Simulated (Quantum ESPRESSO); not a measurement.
# Bilayer SnO₂ as photoemission might map it

Two sheets of SnO₂, cut from the crystal (space group R3̄m), with relaxed atoms (a = 3.234 Å in the plane). On the left, the states along lines of the zone; on the right, cuts at fixed wave vector, each scaled to its own maximum. Calculated in Quantum ESPRESSO with the PBEsol functional (a plane-wave cutoff of 544 eV and 12 × 12 × 1 k-points). Zero is the highest filled state on the path.

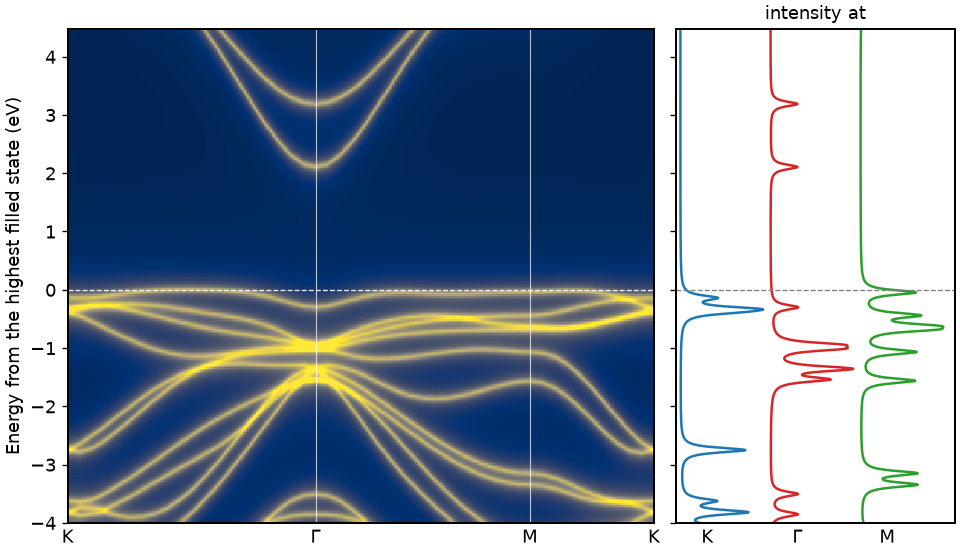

The highest filled state on the path lies between Γ and K, about 50 % of the way from Γ, the lowest empty one at Γ: an indirect gap of 2.11 eV, with 2.41 eV for the smallest vertical step, at Γ. The curve at M has its uppermost filled peaks at −0.05, −0.44 and −0.64 eV.

For this picture levels are drawn 100 meV wide (full width at half height), and joined by number between the computed points, so a crossing can look like a narrow gap; bright means much weight. Kohn–Sham levels stand in for the energies that photoemission would measure, and matrix elements, which fade or hide some bands in a real spectrum, are left out. Photoemission itself sees only the part below zero. SnO₂ itself normally takes another structure. Gaps from this functional are too small as a rule. Spin–orbit coupling is left out.

Measured cost of this study's runs, whether or not they are used above (Quantum ESPRESSO's pw.x, PBEsol, SnO2, 6 atoms, cutoff 544.2 eV), all on 8 MPI ranks of Arm Neoverse V2, shared host:

| run | k-mesh | wall time |
| --- | --- | --- |
| SCF | 12×12×1 | 29 s |
| bands at fixed density | – | 24 s |

Each time is that of one step. Some steps read the files of earlier runs, which need not all be listed here.

[This study's Quantum ESPRESSO runs used version 7.5.]
